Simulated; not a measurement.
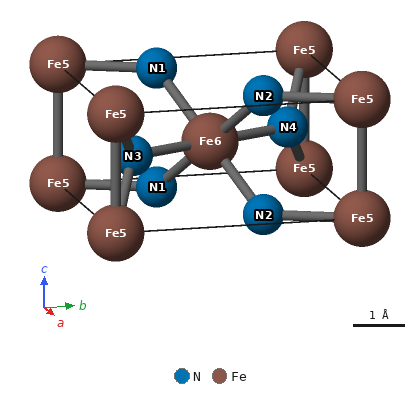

**Figure 1.** The structure as given in the input (ball-and-stick view of the cell of the calculation, seen slightly off an axis; atoms are numbered from 1 in the order of the input). An atom can appear more than once, as a periodic image.

# FeN2: geometry relaxation (part 1 of 3)

- system: FeN2 (Pnnm, 6 atoms in the cell)
- method: DFT LDA, scalar-relativistic, plane waves, PAW, no spin polarisation

The structure was made by swapping elements on the sites of another compound; it need not be a known phase. It belongs to a series of runs on one base structure; here: Os -> Fe, Sb -> N on all its sites, cell and atoms relaxed. Figures and captions count atoms from 1; the log counts them from 0 in places.

Log:
```
Engine: dft, aarch64-unknown-linux-gnu
Pseudopotentials: kind: paw
Pseudopotential: N, paw, valence charge 5, recommended cutoff 420 eV (normal), N.paw
Pseudopotential: Fe, paw, valence charge 16, recommended cutoff 420 eV (normal), Fe.paw
Functional definition: SPW92
  exchange = slater_x
  correlation = pw_c
Crystal: 6 atoms, lattice volume = 53.693 Å³
Basis set: ecut = 420 eV, 1035 PW (Γ)
Bands: 32, of which v1, the nominal top of the filled ones, is band 26 counted from 1 (25 counted from 0)
Symmetry: 8 space group operations
Space group: Pnnm (ITA 58), of the structure as read, at distance tolerance 3.8e-5 Å
k-points: 45 of 128
Non-local potential: N, projectors of the file, l = 0: 2, l = 1: 2, l = 2: 1
Non-local potential: Fe, projectors of the file, l = 0: 3, l = 1: 2, l = 2: 3, l = 3: 1
PAW form: soft (Blöchl's): semilocal exchange-correlation on the pseudo side does not see the compensation charge
PAW frozen core: N, regenerated for the run's functional, and the local potential with it (the file was generated under x = pbe(κ = 0.804, μ = 0.2195149727645171), c = pbe(β = 0.06672455060314922))
PAW frozen core: Fe, regenerated for the run's functional, and the local potential with it (the file was generated under x = pbe(κ = 0.804, μ = 0.2195149727645171), c = pbe(β = 0.06672455060314922))
PAW one-centre angular grid: N, 110 points (default); XC on 64 Gauss nodes
PAW one-centre angular grid: Fe, 590 points (default); XC on 64 Gauss nodes
Initial density: superposition of atomic densities (neutral atoms: chi_scale 0, normalization atom), corrected by the library's trained network
Initial wavefunctions: pseudopotential atomic-orbital guess
Functional: x = slater, c = lda
SCF iter   1: F=—  HF=-10331.001254 eV  |F-HF|=—  |Δ(HF+E_count)|=         —  Δρ=4.32e-2  dr2=8.49e-1  ethr=1.77e-3  ⟨swp⟩=5.4  Hψ=5110  notcnv=0
preconditioner: auto → none  [insulator: Δε(μ)=0.160 eV  Ē_g=7.010 eV  σ=0.100 eV  W_gap=0.74  n_scr=12 (ndim 8)  ℏωp=30.4 eV  f_vac=0.000  D(μ)=0.47/eV (n_scr^D=2)  ε∞_Penn≈19.8]
SCF iter   2: F=—  HF=-10330.884291 eV  |F-HF|=—  |Δ(HF+E_count)|=   1.17e-1  Δρ=1.31e-2  dr2=8.87e-2  ethr=1.63e-3  ⟨swp⟩=2.0  Hψ=1998  notcnv=0  defer=67
SCF iter   3: F=—  HF=-10330.875213 eV  |F-HF|=—  |Δ(HF+E_count)|=   9.08e-3  Δρ=1.79e-3  dr2=5.69e-4  ethr=1.71e-4  ⟨swp⟩=1.8  Hψ=1521  notcnv=0  defer=67
SCF iter   4: F=—  HF=-10330.875062 eV  |F-HF|=—  |Δ(HF+E_count)|=   1.51e-4  Δρ=6.86e-4  dr2=1.74e-4  ethr=1.09e-6  ⟨swp⟩=2.1  Hψ=2185  notcnv=0  defer=67
SCF iter   5: F=—  HF=-10330.875039 eV  |F-HF|=—  |Δ(HF+E_count)|=   2.27e-5  Δρ=9.57e-5  dr2=1.71e-6  ethr=3.34e-7  ⟨swp⟩=2.1  Hψ=1853  notcnv=0  defer=67
SCF iter   6: F=—  HF=-10330.875035 eV  |F-HF|=—  |Δ(HF+E_count)|=   3.90e-6  Δρ=2.19e-5  dr2=7.64e-8  ethr=1.92e-10  ⟨swp⟩=8.9  Hψ=6606  notcnv=0
SCF iter   7: F=-10330.875035 eV  HF=-10330.875035 eV  |F-HF|=7.46e-11  |Δ(HF+E_count)|=   1.14e-8  Δρ=5.64e-6  dr2=3.82e-9  ethr=1.47e-10  ⟨swp⟩=2.3  Hψ=4371  notcnv=0
SCF 1 converged in 7 iterations: F = -10330.875035 eV  dr2 = 3.82e-9
  greatest PAW one-centre occupation: 1.001 electrons in one spin orbital (limit 2), on the Fe atom at site 5 (counted from 0), in its partial waves of l = 0
relax step   1: F+E_penalty+E_count = -10330.87503536 eV  Δ(F+E_penalty+E_count) = +0.000e0 eV  max|allowed force component| = 7.736e-1 eV/Å  Δτ_max = 0.0000 Å  P = -48.409 GPa  Ω = 53.693 Å³  (7 SCF iters, dr2 threshold 1.00e-7 eV, accepted)
Crystal: 6 atoms, lattice volume = 49.141 Å³
Basis set: ecut = 420 eV, 943 PW (Γ)
Initial density: handed on by an earlier stage of this run
Initial wavefunctions: those handed on with the density
iter 1 solved again at ethr=7.10e-4 eV; its pass at ethr=3.10e-3 eV (dr2=3.69e-1 eV) is discarded
SCF iter   1: F=—  HF=-10332.851256 eV  |F-HF|=—  |Δ(HF+E_count)|=         —  Δρ=3.54e-2  dr2=3.72e-1  ethr=7.10e-4  ⟨swp⟩=1.0  Hψ=8287  notcnv=0
preconditioner: auto → Kerker (q_TF=auto, 2.754 Å⁻¹)  [metal: Δε(μ)=0.002 eV  Ē_g=7.682 eV  σ=0.100 eV  W_gap=0.01  n_scr=12 (ndim 8)  ℏωp=31.8 eV  f_vac=0.000  D(μ)=1.03/eV (n_scr^D=4)]
SCF iter   2: F=—  HF=-10332.789918 eV  |F-HF|=—  |Δ(HF+E_count)|=   6.13e-2  Δρ=1.44e-2  dr2=6.23e-2  ethr=7.10e-4  ⟨swp⟩=2.0  Hψ=1792  notcnv=0
SCF iter   3: F=—  HF=-10332.771166 eV  |F-HF|=—  |Δ(HF+E_count)|=   1.88e-2  Δρ=2.83e-3  dr2=3.62e-3  ethr=1.20e-4  ⟨swp⟩=2.4  Hψ=2229  notcnv=0
SCF iter   4: F=—  HF=-10332.770114 eV  |F-HF|=—  |Δ(HF+E_count)|=   1.05e-3  Δρ=1.55e-3  dr2=1.27e-3  ethr=6.96e-6  ⟨swp⟩=2.5  Hψ=2641  notcnv=0
SCF iter   5: F=—  HF=-10332.769972 eV  |F-HF|=—  |Δ(HF+E_count)|=   1.41e-4  Δρ=3.57e-4  dr2=3.08e-5  ethr=2.45e-6  ⟨swp⟩=2.1  Hψ=1766  notcnv=0
SCF iter   6: F=—  HF=-10332.769979 eV  |F-HF|=—  |Δ(HF+E_count)|=   6.65e-6  Δρ=1.30e-4  dr2=3.79e-6  ethr=5.92e-8  ⟨swp⟩=2.2  Hψ=2280  notcnv=0
SCF iter   7: F=-10332.769978 eV  HF=-10332.769978 eV  |F-HF|=1.00e-7  |Δ(HF+E_count)|=   9.38e-7  Δρ=3.64e-5  dr2=2.58e-7  ethr=1.15e-9  ⟨swp⟩=6.3  Hψ=6808  notcnv=0
SCF 2 converged in 7 iterations: F = -10332.769978 eV  dr2 = 2.58e-7
  greatest PAW one-centre occupation: 1.001 electrons in one spin orbital (limit 2), on the Fe atom at site 4 (counted from 0), in its partial waves of l = 0
relax step   2: F+E_penalty+E_count = -10332.76997781 eV  Δ(F+E_penalty+E_count) = -1.895e0 eV  max|allowed force component| = 8.683e-1 eV/Å  Δτ_max = 0.0414 Å  P = -35.038 GPa  Ω = 49.141 Å³  energy of the carried Pulay correction = +2.891e-2 eV  (7 SCF iters, dr2 threshold 6.00e-7 eV, accepted)
Crystal: 6 atoms, lattice volume = 45.032 Å³
Basis set: ecut = 420 eV, 859 PW (Γ)
iter 1 solved again at ethr=4.53e-4 eV; its pass at ethr=3.10e-3 eV (dr2=2.35e-1 eV) is discarded
SCF iter   1: F=—  HF=-10334.186174 eV  |F-HF|=—  |Δ(HF+E_count)|=         —  Δρ=3.28e-2  dr2=2.32e-1  ethr=4.53e-4  ⟨swp⟩=1.4  Hψ=9416  notcnv=0
preconditioner: auto → none  [insulator: Δε(μ)=0.133 eV  Ē_g=8.454 eV  σ=0.100 eV  W_gap=0.58  n_scr=12 (ndim 8)  ℏωp=33.2 eV  f_vac=0.000  D(μ)=0.66/eV (n_scr^D=4)  ε∞_Penn≈16.4]
SCF iter   2: F=—  HF=-10334.110490 eV  |F-HF|=—  |Δ(HF+E_count)|=   7.57e-2  Δρ=1.01e-2  dr2=1.62e-2  ethr=4.45e-4  ⟨swp⟩=2.0  Hψ=2399  notcnv=0
SCF iter   3: F=—  HF=-10334.106103 eV  |F-HF|=—  |Δ(HF+E_count)|=   4.39e-3  Δρ=1.94e-3  dr2=3.86e-4  ethr=3.12e-5  ⟨swp⟩=2.3  Hψ=2353  notcnv=0
SCF iter   4: F=—  HF=-10334.106134 eV  |F-HF|=—  |Δ(HF+E_count)|=   3.13e-5  Δρ=2.80e-4  dr2=8.04e-6  ethr=7.43e-7  ⟨swp⟩=2.4  Hψ=2414  notcnv=0
SCF iter   5: F=—  HF=-10334.106138 eV  |F-HF|=—  |Δ(HF+E_count)|=   3.86e-6  Δρ=8.38e-5  dr2=1.57e-6  ethr=1.55e-8  ⟨swp⟩=2.0  Hψ=2587  notcnv=0
SCF iter   6: F=-10334.106138 eV  HF=-10334.106138 eV  |F-HF|=9.25e-8  |Δ(HF+E_count)|=   1.47e-7  Δρ=1.81e-5  dr2=6.74e-8  ethr=1.15e-9  ⟨swp⟩=7.0  Hψ=7505  notcnv=0
the search or the solves at the SCF's close seem to have found levels that the self-consistency loop had missed (the run counts 2). By its estimate they hold under 1e-12 electrons; where the run keeps them, the occupations were computed again with them
SCF 3 converged in 6 iterations: F = -10334.106138 eV  dr2 = 6.74e-8
relax step   3: F+E_penalty+E_count = -10334.10613772 eV  Δ(F+E_penalty+E_count) = -1.336e0 eV  max|allowed force component| = 1.285e0 eV/Å  Δτ_max = 0.0602 Å  P = -15.506 GPa  Ω = 45.032 Å³  energy of the carried Pulay correction = +5.731e-2 eV  (6 SCF iters, dr2 threshold 6.00e-7 eV, accepted)
Crystal: 6 atoms, lattice volume = 41.685 Å³
Basis set: ecut = 420 eV, 811 PW (Γ)
iter 1 solved again at ethr=5.53e-4 eV; its pass at ethr=3.10e-3 eV (dr2=2.88e-1 eV) is discarded
SCF iter   1: F=—  HF=-10335.660980 eV  |F-HF|=—  |Δ(HF+E_count)|=         —  Δρ=4.22e-2  dr2=2.88e-1  ethr=5.53e-4  ⟨swp⟩=1.3  Hψ=9847  notcnv=0
preconditioner: auto → none  [insulator: Δε(μ)=0.141 eV  Ē_g=9.255 eV  σ=0.100 eV  W_gap=0.55  n_scr=12 (ndim 8)  ℏωp=34.5 eV  f_vac=0.000  D(μ)=1.19/eV (n_scr^D=8)  ε∞_Penn≈14.9]
SCF iter   2: F=—  HF=-10335.562153 eV  |F-HF|=—  |Δ(HF+E_count)|=   9.88e-2  Δρ=1.50e-2  dr2=2.30e-2  ethr=5.53e-4  ⟨swp⟩=3.0  Hψ=2639  notcnv=0
SCF iter   3: F=—  HF=-10335.557258 eV  |F-HF|=—  |Δ(HF+E_count)|=   4.89e-3  Δρ=3.61e-3  dr2=1.16e-3  ethr=4.43e-5  ⟨swp⟩=2.6  Hψ=2573  notcnv=0  defer=2
SCF iter   4: F=—  HF=-10335.557357 eV  |F-HF|=—  |Δ(HF+E_count)|=   9.87e-5  Δρ=8.73e-4  dr2=6.55e-5  ethr=2.23e-6  ⟨swp⟩=2.1  Hψ=2213  notcnv=0  defer=2
SCF iter   5: F=—  HF=-10335.557379 eV  |F-HF|=—  |Δ(HF+E_count)|=   2.24e-5  Δρ=1.31e-4  dr2=4.01e-6  ethr=1.26e-7  ⟨swp⟩=2.0  Hψ=2445  notcnv=0  defer=2
SCF iter   6: F=-10335.557379 eV  HF=-10335.557379 eV  |F-HF|=1.29e-8  |Δ(HF+E_count)|=   3.97e-7  Δρ=1.50e-5  dr2=2.65e-8  ethr=1.15e-9  ⟨swp⟩=8.8  Hψ=7973  notcnv=0
the search or the solves at the SCF's close seem to have found levels that the self-consistency loop had missed (the run counts 1). By its estimate they hold under 1e-12 electrons; where the run keeps them, the occupations were computed again with them
SCF 4 converged in 6 iterations: F = -10335.557379 eV  dr2 = 2.65e-8
relax step   4: F+E_penalty+E_count = -10335.55737907 eV  Δ(F+E_penalty+E_count) = -1.451e0 eV  max|allowed force component| = 1.965e0 eV/Å  Δτ_max = 0.1275 Å  P = +6.716 GPa  Ω = 41.685 Å³  energy of the carried Pulay correction = +8.226e-2 eV  (6 SCF iters, dr2 threshold 6.00e-7 eV, accepted)
Crystal: 6 atoms, lattice volume = 39.558 Å³
Basis set: ecut = 420 eV, 783 PW (Γ)
SCF iter   1: F=—  HF=-10334.014427 eV  |F-HF|=—  |Δ(HF+E_count)|=         —  Δρ=9.90e-2  dr2=2.02e0  ethr=3.10e-3  ⟨swp⟩=7.4  Hψ=7332  notcnv=0
preconditioner: auto → Kerker (q_TF=auto, 2.856 Å⁻¹)  [metal: Δε(μ)=0.016 eV  Ē_g=10.662 eV  σ=0.100 eV  W_gap=0.09  n_scr=12 (ndim 8)  ℏωp=35.4 eV  f_vac=0.000  D(μ)=2.88/eV (n_scr^D=34)]
SCF iter   2: F=—  HF=-10333.468984 eV  |F-HF|=—  |Δ(HF+E_count)|=   5.45e-1  Δρ=4.56e-2  dr2=4.33e-1  ethr=3.10e-3  ⟨swp⟩=3.9  Hψ=3006  notcnv=0  defer=64
SCF iter   3: F=—  HF=-10333.297064 eV  |F-HF|=—  |Δ(HF+E_count)|=   1.72e-1  Δρ=9.78e-3  dr2=2.00e-2  ethr=8.32e-4  ⟨swp⟩=2.1  Hψ=2401  notcnv=0  defer=64
SCF iter   4: F=—  HF=-10333.289465 eV  |F-HF|=—  |Δ(HF+E_count)|=   7.60e-3  Δρ=2.42e-3  dr2=1.38e-3  ethr=3.85e-5  ⟨swp⟩=2.0  Hψ=2760  notcnv=0  defer=64
SCF iter   5: F=—  HF=-10333.289451 eV  |F-HF|=—  |Δ(HF+E_count)|=   1.39e-5  Δρ=8.22e-4  dr2=1.39e-4  ethr=2.66e-6  ⟨swp⟩=2.7  Hψ=2551  notcnv=0  defer=64
SCF iter   6: F=—  HF=-10333.289439 eV  |F-HF|=—  |Δ(HF+E_count)|=   1.17e-5  Δρ=2.31e-4  dr2=1.30e-5  ethr=2.68e-7  ⟨swp⟩=2.0  Hψ=2590  notcnv=0  defer=64
SCF iter   7: F=—  HF=-10333.289440 eV  |F-HF|=—  |Δ(HF+E_count)|=   2.67e-7  Δρ=9.87e-5  dr2=2.03e-6  ethr=2.49e-8  ⟨swp⟩=2.1  Hψ=2488  notcnv=0  defer=64
SCF iter   8: F=-10333.289439 eV  HF=-10333.289439 eV  |F-HF|=9.65e-8  |Δ(HF+E_count)|=   6.00e-7  Δρ=2.71e-5  dr2=1.55e-7  ethr=1.15e-9  ⟨swp⟩=11.2  Hψ=7961  notcnv=0
SCF 5 converged in 8 iterations: F = -10333.289439 eV  dr2 = 1.55e-7
  greatest PAW one-centre occupation: 1.002 electrons in one spin orbital (limit 2), on the Fe atom at site 5 (counted from 0), in its partial waves of l = 1
relax step   5: F+E_penalty+E_count = -10333.28943891 eV  Δ(F+E_penalty+E_count) = +2.268e0 eV  max|allowed force component| = 1.162e1 eV/Å  Δτ_max = 0.1949 Å  P = +80.556 GPa  Ω = 39.558 Å³  energy of the carried Pulay correction = +9.905e-2 eV  (8 SCF iters, dr2 threshold 6.00e-7 eV, rejected (line search))
Crystal: 6 atoms, lattice volume = 42.655 Å³
Basis set: ecut = 420 eV, 835 PW (Γ)
SCF iter   1: F=—  HF=-10336.461288 eV  |F-HF|=—  |Δ(HF+E_count)|=         —  Δρ=9.02e-2  dr2=1.91e0  ethr=3.10e-3  ⟨swp⟩=9.4  Hψ=7878  notcnv=0
preconditioner: auto → Kerker (q_TF=auto, 2.820 Å⁻¹)  [metal: Δε(μ)=0.015 eV  Ē_g=9.260 eV  σ=0.100 eV  W_gap=0.08  n_scr=12 (ndim 8)  ℏωp=34.1 eV  f_vac=0.000  D(μ)=1.91/eV (n_scr^D=12)]
SCF iter   2: F=—  HF=-10336.017842 eV  |F-HF|=—  |Δ(HF+E_count)|=   4.43e-1  Δρ=4.28e-2  dr2=4.28e-1  ethr=3.10e-3  ⟨swp⟩=3.8  Hψ=3062  notcnv=0  defer=70
SCF iter   3: F=—  HF=-10335.858850 eV  |F-HF|=—  |Δ(HF+E_count)|=   1.59e-1  Δρ=9.28e-3  dr2=2.26e-2  ethr=8.23e-4  ⟨swp⟩=2.0  Hψ=2382  notcnv=0  defer=70
SCF iter   4: F=—  HF=-10335.851093 eV  |F-HF|=—  |Δ(HF+E_count)|=   7.76e-3  Δρ=2.88e-3  dr2=2.13e-3  ethr=4.34e-5  ⟨swp⟩=2.0  Hψ=2663  notcnv=0  defer=69
SCF iter   5: F=—  HF=-10335.850893 eV  |F-HF|=—  |Δ(HF+E_count)|=   2.00e-4  Δρ=4.71e-4  dr2=3.69e-5  ethr=4.10e-6  ⟨swp⟩=2.5  Hψ=2196  notcnv=0  defer=69
SCF iter   6: F=—  HF=-10335.850904 eV  |F-HF|=—  |Δ(HF+E_count)|=   1.10e-5  Δρ=2.54e-4  dr2=1.79e-5  ethr=7.10e-8  ⟨swp⟩=2.1  Hψ=2574  notcnv=0  defer=69
SCF iter   7: F=—  HF=-10335.850908 eV  |F-HF|=—  |Δ(HF+E_count)|=   3.74e-6  Δρ=1.11e-4  dr2=3.84e-6  ethr=3.44e-8  ⟨swp⟩=2.0  Hψ=1992  notcnv=0  defer=69
SCF iter   8: F=—  HF=-10335.850905 eV  |F-HF|=—  |Δ(HF+E_count)|=   3.26e-6  Δρ=3.13e-5  dr2=1.44e-7  ethr=7.38e-9  ⟨swp⟩=2.3  Hψ=2419  notcnv=0  defer=69
SCF iter   9: F=—  HF=-10335.850905 eV  |F-HF|=—  |Δ(HF+E_count)|=   4.23e-8  Δρ=1.08e-5  dr2=1.97e-8  ethr=2.77e-10  ⟨swp⟩=2.0  Hψ=2518  notcnv=0  defer=69
SCF iter  10: F=-10335.850905 eV  HF=-10335.850905 eV  |F-HF|=1.98e-9  |Δ(HF+E_count)|=   7.09e-9  Δρ=3.12e-6  dr2=2.59e-9  ethr=1.15e-11  ⟨swp⟩=11.5  Hψ=7803  notcnv=0
SCF 6 converged in 10 iterations: F = -10335.850905 eV  dr2 = 2.59e-9
relax step   6: F+E_penalty+E_count = -10335.85090468 eV  Δ(F+E_penalty+E_count) = -2.935e-1 eV  max|allowed force component| = 1.622e0 eV/Å  Δτ_max = 0.0324 Å  P = -2.245 GPa  Ω = 42.655 Å³  energy of the carried Pulay correction = +7.486e-2 eV  (10 SCF iters, accepted)
Crystal: 6 atoms, lattice volume = 42.817 Å³
Basis set: ecut = 420 eV, 839 PW (Γ)
iter 1 solved again at ethr=2.30e-4 eV; its pass at ethr=3.10e-3 eV (dr2=1.20e-1 eV) is discarded
```

Run time: the LDA cell relaxation behind this (6 atoms in its input) took 75 s (wall time) on one thread of Arm Neoverse V1, with a peak memory of 0.35 GiB. The command was `dft run input.yaml --threads 1 --pin off --max-ram 2560MiB --backend cpu --events-out ev --progress --plain --runs-dir out`. The host was shared, so the time is rough. The program was a development build.
